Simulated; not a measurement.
Geometry relaxation of Si$_{27}$C$_{28}$ (charge +1) (part 1 of 3)

System: Si$_{27}$C$_{28}$ (defect cell, 55 atoms in the cell, total charge +1).
Method: DFT PBE, scalar-relativistic, plane waves, PAW, spin-polarised.

The structure derives from a Materials Project entry.

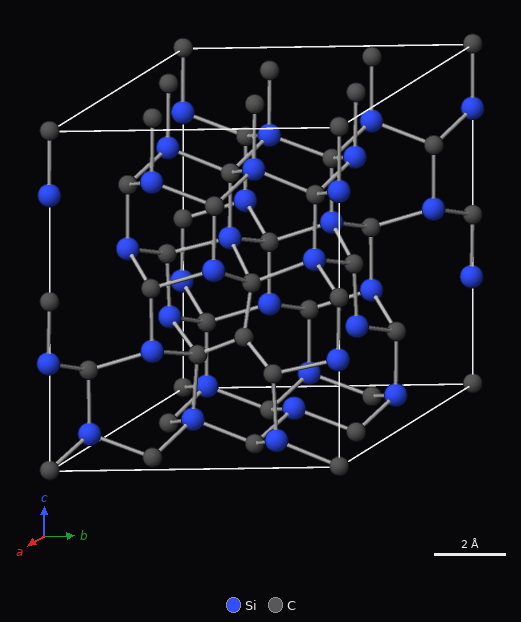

**Figure 1.** The structure as given in the input (ball-and-stick view of the cell of the calculation, seen slightly off an axis). An atom can appear more than once, as a periodic image.

Summary:

- outcome: converged
- electrons treated: 219
- free energy: −24208.5251 eV
- Fermi energy: 10.727 eV
- gap on the k-point mesh: 0.19 eV
- net moment of the cell: 1.00 μB
- integrated absolute moment: 1.13 μB
- final volume: 587.87 Å³
- largest force (length of the vector) at the end: 0.013 eV/Å
- hardware: 8 threads of Intel Xeon @ 2.50GHz (Skylake/Cascade Lake), 189 GiB of memory available, shared host
- wall time: 71 s (CPU time 8.5 min)
- peak memory: 4.4 GiB

Remarks:

The cell is charged and computed with a neutralising background, so its energy and pressure depend on the cell and aren't those of a real crystal.

Input file:
```yaml
crystal:
  lattice:
    - [6.1882403624, -5.3591733587, 0.0]
    - [-7.7353004531, -2.6795866792, 0.0]
    - [0.0, 0.0, -10.1293391991]
  atoms:
    - { symbol: Si, position: [0.5158052569, 0.6205594094, 0.0596799118], spin: 0.75 }
    - { symbol: Si, position: [0.0912170123, 0.4768236446, 0.0612069172] }
    - { symbol: Si, position: [0.6659647645, 0.3402841491, 0.0675030274] }
    - { symbol: Si, position: [0.2347271403, 0.189291204, 0.0612567987] }
    - { symbol: Si, position: [0.806808043, 0.0485799505, 0.061599123] }
    - { symbol: Si, position: [0.3768827635, 0.9074905052, 0.0608463999] }
    - { symbol: Si, position: [0.9437672311, 0.7572101749, 0.0676442189] }
    - { symbol: Si, position: [0.3336321818, 0.6660651678, 0.5621604793] }
    - { symbol: Si, position: [0.9072151041, 0.523175715, 0.5619764234] }
    - { symbol: Si, position: [0.4827317118, 0.3833497691, 0.5562162807] }
    - { symbol: Si, position: [0.0488986791, 0.236789502, 0.562082368] }
    - { symbol: Si, position: [0.6203257047, 0.0942629545, 0.5610882312] }
    - { symbol: Si, position: [0.1916749762, 0.9522998495, 0.5631663966] }
    - { symbol: Si, position: [0.7633140266, 0.8047932045, 0.555979366] }
    - { symbol: Si, position: [0.5648505457, 0.8602546387, 0.3101381223], spin: 0.75 }
    - { symbol: Si, position: [0.1397257238, 0.7142453136, 0.3146071426] }
    - { symbol: C, position: [0.7608612942, 0.5602772765, 0.3297735715], spin: 0.75 }
    - { symbol: Si, position: [0.2766350658, 0.4250715042, 0.3107870349], spin: 0.75 }
    - { symbol: Si, position: [0.8566083448, 0.2876439024, 0.314664219] }
    - { symbol: Si, position: [0.433014678, 0.153086193, 0.3144316495] }
    - { symbol: Si, position: [-0.0078987205, 0.9918279359, 0.3145108329] }
    - { symbol: Si, position: [0.5701610939, 0.855445224, 0.8099095741] }
    - { symbol: Si, position: [0.1409901596, 0.71483817, 0.8129020739] }
    - { symbol: Si, position: [0.7122841766, 0.5718440713, 0.8121267229] }
    - { symbol: Si, position: [0.2861665557, 0.4290532166, 0.8101366859] }
    - { symbol: Si, position: [0.8557091539, 0.2857350831, 0.8124916986] }
    - { symbol: Si, position: [0.4297727022, 0.1448974762, 0.8113808775] }
    - { symbol: Si, position: [-0.0015798894, 0.9979950508, 0.8119818869] }
    - { symbol: C, position: [0.0940537344, 0.4778811216, 0.2491087968] }
    - { symbol: C, position: [0.6775789686, 0.3618372147, 0.2605487108] }
    - { symbol: C, position: [0.2354911415, 0.1890787358, 0.2494438505] }
    - { symbol: C, position: [0.8042877419, 0.0439088134, 0.2496551146] }
    - { symbol: C, position: [0.3782915923, 0.9102710708, 0.2487582953] }
    - { symbol: C, position: [0.9280458825, 0.7375820273, 0.2605092442] }
    - { symbol: C, position: [0.3315888757, 0.6662296213, 0.7500020554] }
    - { symbol: C, position: [0.9029303377, 0.5239335094, 0.7509481632] }
    - { symbol: C, position: [0.4781916478, 0.3832345624, 0.7463898377] }
    - { symbol: C, position: [0.0474395732, 0.2378378459, 0.7508434239] }
    - { symbol: C, position: [0.6186172175, 0.0939803786, 0.7493906291] }
    - { symbol: C, position: [0.1908125266, 0.9533348563, 0.7511369561] }
    - { symbol: C, position: [0.7604897175, 0.8069871572, 0.7464270663] }
    - { symbol: C, position: [0.2901493455, 0.4307108225, 0.4963583619] }
    - { symbol: C, position: [0.8593571026, 0.2846577689, 0.5004310482] }
    - { symbol: C, position: [0.429429548, 0.1419408582, 0.4998104734] }
    - { symbol: C, position: [0.0014209209, -6.30122e-05, 0.4998536367] }
    - { symbol: C, position: [0.5707536713, 0.8521882676, 0.4957909298] }
    - { symbol: C, position: [0.1447119883, 0.7143629491, 0.5006530673] }
    - { symbol: C, position: [0.7225495436, 0.5693281652, 0.4800342643] }
    - { symbol: C, position: [0.2811591433, 0.4276902178, 0.9996940233] }
    - { symbol: C, position: [0.8527123063, 0.2868707563, 1.001220632] }
    - { symbol: C, position: [0.4288760969, 0.1470931999, 1.0008386159] }
    - { symbol: C, position: [-0.0043083302, -0.0025493562, 1.0016563274] }
    - { symbol: C, position: [0.567670474, 0.8586874389, 0.9995692655] }
    - { symbol: C, position: [0.1379408431, 0.7150283693, 1.0012820122] }
    - { symbol: C, position: [0.7076534425, 0.5731065825, 1.0028164334] }
  host:
    lattice:
      - [3.0941201812, 0.0, 0.0]
      - [-1.5470600906, 2.6795866793, 0.0]
      - [0.0, 0.0, 10.1293391991]
    atoms:
      - { symbol: Si, position: [0.6666666667, 0.3333333333, 0.9378441878] }
      - { symbol: Si, position: [0.3333333333, 0.6666666667, 0.4378441878] }
      - { symbol: Si, position: [0.0, 0.0, 0.6878995564] }
      - { symbol: Si, position: [0.0, 0.0, 0.1878995564] }
      - { symbol: C, position: [0.6666666667, 0.3333333333, 0.7498074457] }
      - { symbol: C, position: [0.3333333333, 0.6666666667, 0.2498074457] }
      - { symbol: C, position: [0.0, 0.0, 0.50044781] }
      - { symbol: C, position: [0.0, 0.0, 0.00044781] }
total_charge: 1
basis:
  ecutwfc: 420
  xc_grid: 2
kpoints:
  mp_grid: { grid: [2, 2, 2], shift: [0.0, 0.0, 0.0] }
hamiltonian:
  xc: pbe
scf:
  occupations: { method: gaussian, width: 0.01 }
output:
  forces: true
  stress: false
  eigenvalues: true
  populations: true
  charged_corrections:
    defect_position: [0.52380952, 0.61904762, 0.25019255]
    epsilon: [[10.3429, 0.0, 0.0], [0.0, 10.3429, 0.0], [0.0, 0.0, 11.0254]]
  write_density: true
  write_potential: true
  elf: true
  volumetric_format: npy
magnetization:
  spin_polarized: true
relax:
  adjacent_minimum: "off"
  f_tol: 0.025
  max_steps: 60
```

Run as:
```bash
dft run input.yaml --threads 8 --pin off --max-ram 22528MiB --backend cpu --events-out ev --progress --plain --runs-dir out
```

Output:
```
Engine: dft, x86_64-unknown-linux-gnu
Pseudopotentials: kind: paw
Pseudopotential: Si, paw, valence charge 4, recommended cutoff 420 eV (normal), Si.paw
Pseudopotential: C, paw, valence charge 4, recommended cutoff 420 eV (normal), C.paw
Functional definition: PBE
  parameter kappa = 0.804
  parameter beta = 0.06672455060314922
  exchange = pbe_x(kappa = kappa, mu = beta*pi^2/3)
  correlation = pbe_c(beta = beta)
Crystal: 55 atoms, lattice volume = 587.874 Å³
Basis set: ecut = 420 eV, 11487 PW (Γ), exchange–correlation on 120×120×144 points (8 copies of the dense FFT grid, shifted against one another)
Bands: 166, of which v1, the nominal top of the filled ones, is band 110 counted from 1 (109 counted from 0)
Symmetry: 1 space group operations
Space group: P1 (ITA 1), of the structure as read, at distance tolerance 8.4e-5 Å
Magnetic group: BNS 1.1 (UNI 1), of the structure as read, at distance tolerance 8.4e-5 Å
k-points: 8
Non-local potential: Si, projectors of the file, l = 0: 2, l = 1: 2, l = 2: 2
Non-local potential: C, projectors of the file, l = 0: 2, l = 1: 2, l = 2: 1
PAW form: soft (Blöchl's): semilocal exchange-correlation on the pseudo side does not see the compensation charge
PAW one-centre angular grid: Si, 110 points (default); XC on 64 Gauss nodes
PAW one-centre angular grid: C, 110 points (default); XC on 64 Gauss nodes
Initial density: superposition of atomic densities (chi_scale 0.1, normalization cell)
Starting moments: Σ|m| = 3 μB on 4 of 55 sites
Initial wavefunctions: pseudopotential atomic-orbital guess
Functional: x = pbe(κ = 0.804, μ = 0.2195149727645171), c = pbe(β = 0.06672455060314922)
SCF iter   1: F=—  HF=-24256.298205 eV  |F-HF|=—  |Δ(HF+E_count)|=         —  Δρ=7.39e-2 (↑7.39e-2 ↓7.39e-2)  dr2=1.62e2  dr2_m=2.35e-1  M=1.000 μB ∫|m|=1.301 μB  β_m=0.30  ethr=3.10e-3  ⟨swp⟩=6.0  Hψ=11306  notcnv=0  defer=589
preconditioner: auto → Resta (q_TF=auto, 2.314 Å⁻¹)  ε∞=4.2  [insulator: Δε(μ)=0.212 eV  Ē_g=12.593 eV  σ=0.010 eV  W_gap=1.00  n_scr=108 (ndim 8)  ℏωp=22.7 eV  f_vac=0.000  D(μ)=0.00/eV (n_scr^D=0)  ε∞_Penn≈4.2]
spin=Collinear: Resta preconditioning applied to the charge; magnetization (m = ρ↑ − ρ↓) channel mixes plain (no charge-response kernel on spin).
SCF iter   2: F=—  HF=-24221.871911 eV  |F-HF|=—  |Δ(HF+E_count)|=    3.44e1  Δρ=4.05e-2 (↑4.05e-2 ↓4.05e-2)  dr2=4.79e1  dr2_m=1.21e-1  M=1.000 μB ∫|m|=1.263 μB  β_m=0.30  ethr=3.10e-3  ⟨swp⟩=3.0  Hψ=4937  notcnv=0  defer=828
SCF iter   3: F=—  HF=-24208.778018 eV  |F-HF|=—  |Δ(HF+E_count)|=    1.31e1  Δρ=1.49e-2 (↑1.44e-2 ↓1.49e-2)  dr2=2.85e0  dr2_m=5.50e-2  M=1.000 μB ∫|m|=1.225 μB  β_m=0.30  ethr=3.10e-3  ⟨swp⟩=3.1  Hψ=4946  notcnv=0  defer=822
SCF iter   4: F=—  HF=-24208.420999 eV  |F-HF|=—  |Δ(HF+E_count)|=   3.57e-1  Δρ=4.06e-3 (↑3.77e-3 ↓4.06e-3)  dr2=1.79e-1  dr2_m=2.92e-2  M=1.000 μB ∫|m|=1.186 μB  β_m=0.30  ethr=1.30e-3  ⟨swp⟩=2.0  Hψ=2763  notcnv=0  defer=822
SCF iter   5: F=—  HF=-24208.478800 eV  |F-HF|=—  |Δ(HF+E_count)|=   5.78e-2  Δρ=2.19e-3 (↑2.19e-3 ↓2.11e-3)  dr2=2.14e-2  dr2_m=1.70e-2  M=1.000 μB ∫|m|=1.166 μB  β_m=0.30  ethr=8.16e-5  ⟨swp⟩=2.9  Hψ=3586  notcnv=0  defer=822
SCF iter   6: F=—  HF=-24208.499063 eV  |F-HF|=—  |Δ(HF+E_count)|=   2.03e-2  Δρ=1.54e-3 (↑1.54e-3 ↓1.48e-3)  dr2=6.68e-3  dr2_m=9.89e-3  M=1.000 μB ∫|m|=1.151 μB  β_m=0.30  ethr=9.76e-6  ⟨swp⟩=2.5  Hψ=3677  notcnv=0  defer=822
SCF iter   7: F=—  HF=-24208.512583 eV  |F-HF|=—  |Δ(HF+E_count)|=   1.35e-2  Δρ=1.06e-3 (↑1.06e-3 ↓1.03e-3)  dr2=5.70e-4  dr2_m=5.65e-3  M=1.000 μB ∫|m|=1.141 μB  β_m=0.30  ethr=3.05e-6  ⟨swp⟩=2.0  Hψ=3918  notcnv=0  defer=822
Mixer restart at iter 7: flushing history
spin-set hold released at iteration 7 (site moments contracting): the magnetisation degrees of freedom join the quasi-Newton model from the next iteration; the mixer history was flushed
SCF iter   8: F=—  HF=-24208.517659 eV  |F-HF|=—  |Δ(HF+E_count)|=   5.08e-3  Δρ=8.08e-4 (↑8.08e-4 ↓7.78e-4)  dr2=3.01e-4  dr2_m=3.28e-3  M=1.000 μB ∫|m|=1.135 μB  β_m=0.65  ethr=2.60e-7  ⟨swp⟩=2.0  Hψ=3617  notcnv=0  defer=822
SCF iter   9: F=—  HF=-24208.524998 eV  |F-HF|=—  |Δ(HF+E_count)|=   7.34e-3  Δρ=8.13e-5 (↑8.04e-5 ↓8.13e-5)  dr2=1.48e-5  dr2_m=3.23e-5  M=1.000 μB ∫|m|=1.130 μB  β_m=0.77  ethr=1.38e-7  ⟨swp⟩=3.1  Hψ=5598  notcnv=0  defer=822
SCF iter  10: F=—  HF=-24208.525051 eV  |F-HF|=—  |Δ(HF+E_count)|=   5.33e-5  Δρ=3.06e-5 (↑3.06e-5 ↓2.85e-5)  dr2=5.25e-6  dr2_m=3.97e-6  M=1.000 μB ∫|m|=1.131 μB  β_m=0.87  ethr=6.75e-9  ⟨swp⟩=21.9  Hψ=29686  notcnv=0
SCF iter  11: F=-24208.525057 eV  HF=-24208.525058 eV  |F-HF|=9.52e-8  |Δ(HF+E_count)|=   6.27e-6  Δρ=5.79e-6 (↑5.79e-6 ↓4.82e-6)  dr2=3.64e-7  dr2_m=8.96e-8  M=1.000 μB ∫|m|=1.131 μB  ethr=2.40e-9  ⟨swp⟩=11.2  Hψ=19004  notcnv=0
SCF 1 converged in 11 iterations: F = -24208.525057 eV  dr2 = 3.64e-7
  greatest PAW one-centre occupation: 0.646 electrons in one spin orbital (limit 2), on the C atom at site 31 (counted from 0), in its partial waves of l = 0
relax step   1: F+E_penalty+E_count = -24208.52505743 eV  Δ(F+E_penalty+E_count) = +0.000e0 eV  max|allowed force component| = 1.051e-2 eV/Å  Δτ_max = 0.0000 Å  (11 SCF iters, dr2 threshold 1.56e-5 eV, accepted)
Initial density: handed on by an earlier stage of this run
Starting moments: Σ|m| = 3 μB on 4 of 55 sites; this step starts from the density that it was given
Initial wavefunctions: those handed on with the density
iter 1 solved again at ethr=1.66e-10 eV; its pass at ethr=3.10e-3 eV (dr2=3.64e-7 eV) is discarded
SCF iter   1: F=—  HF=-24208.525058 eV  |F-HF|=—  |Δ(HF+E_count)|=         —  Δρ=5.79e-6 (↑5.79e-6 ↓4.82e-6)  dr2=3.64e-7  dr2_m=8.96e-8  M=1.000 μB ∫|m|=1.131 μB  β_m=0.30  ethr=1.66e-10  ⟨swp⟩=1.0  Hψ=6240  notcnv=0
preconditioner: auto → Resta (q_TF=auto, 2.314 Å⁻¹)  ε∞=4.8  [insulator: Δε(μ)=0.191 eV  Ē_g=11.662 eV  σ=0.010 eV  W_gap=1.00  n_scr=108 (ndim 8)  ℏωp=22.7 eV  f_vac=0.000  D(μ)=0.00/eV (n_scr^D=0)  ε∞_Penn≈4.8]
spin=Collinear: Resta preconditioning applied to the charge; magnetization (m = ρ↑ − ρ↓) channel mixes plain (no charge-response kernel on spin).
SCF iter   2: F=—  HF=-24208.525058 eV  |F-HF|=—  |Δ(HF+E_count)|=   1.56e-8  Δρ=4.03e-6 (↑4.03e-6 ↓3.49e-6)  dr2=1.15e-7  dr2_m=5.65e-8  M=1.000 μB ∫|m|=1.131 μB  β_m=0.54  ethr=1.66e-10  ⟨swp⟩=2.6  Hψ=3385  notcnv=0
iter 3 did not close the SCF: its close was put off for a magnetic moment that had not settled (scf_convergence_deferred on its scf_iter line)
SCF iter   3: F=-24208.525058 eV  HF=-24208.525058 eV  |F-HF|=1.77e-8  |Δ(HF+E_count)|=   9.05e-8  Δρ=1.61e-6 (↑1.61e-6 ↓1.43e-6)  dr2=1.18e-8  dr2_m=1.05e-8  M=1.000 μB ∫|m|=1.131 μB  β_m=0.77  ethr=4.57e-11  ⟨swp⟩=8.0  Hψ=13998  notcnv=0
SCF iter   4: F=-24208.525058 eV  HF=-24208.525058 eV  |F-HF|=1.46e-10  |Δ(HF+E_count)|=   2.64e-8  Δρ=1.53e-7 (↑1.15e-7 ↓1.53e-7)  dr2=4.42e-10  dr2_m=3.90e-11  M=1.000 μB ∫|m|=1.132 μB  ethr=5.37e-12  ⟨swp⟩=5.7  Hψ=13640  notcnv=0
SCF 2 converged in 4 iterations: F = -24208.525058 eV  dr2 = 4.42e-10
relax step   2: F+E_penalty+E_count = -24208.52505766 eV  Δ(F+E_penalty+E_count) = -2.272e-7 eV  max|allowed force component| = 1.068e-2 eV/Å  Δτ_max = 0.0000 Å  (4 SCF iters, accepted)
```

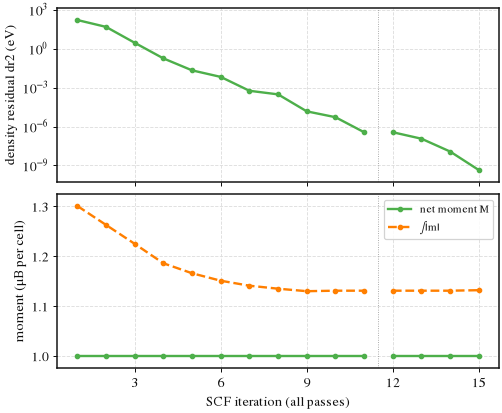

**Figure 2.** Convergence of the self-consistent field: density residual dr2 and magnetic moment against the SCF iteration. The dotted lines part the SCF passes of the relaxation: geometry steps, rejected trials and re-solves on a re-selected basis. The passes take 11 and 4 iterations. The net moment stays at 1.0 μB per cell.

```
SCF converged after 4 iterations
Magnetization: 1.0000 μB (110.0000 up, 109.0000 down)
Absolute magnetization: 1.1343 μB (∫|ρ↑−ρ↓|, with the PAW one-centre terms)
Spin contamination: 0.0052 ħ² per cell (⟨S²⟩ above its minimum at these occupations)
```
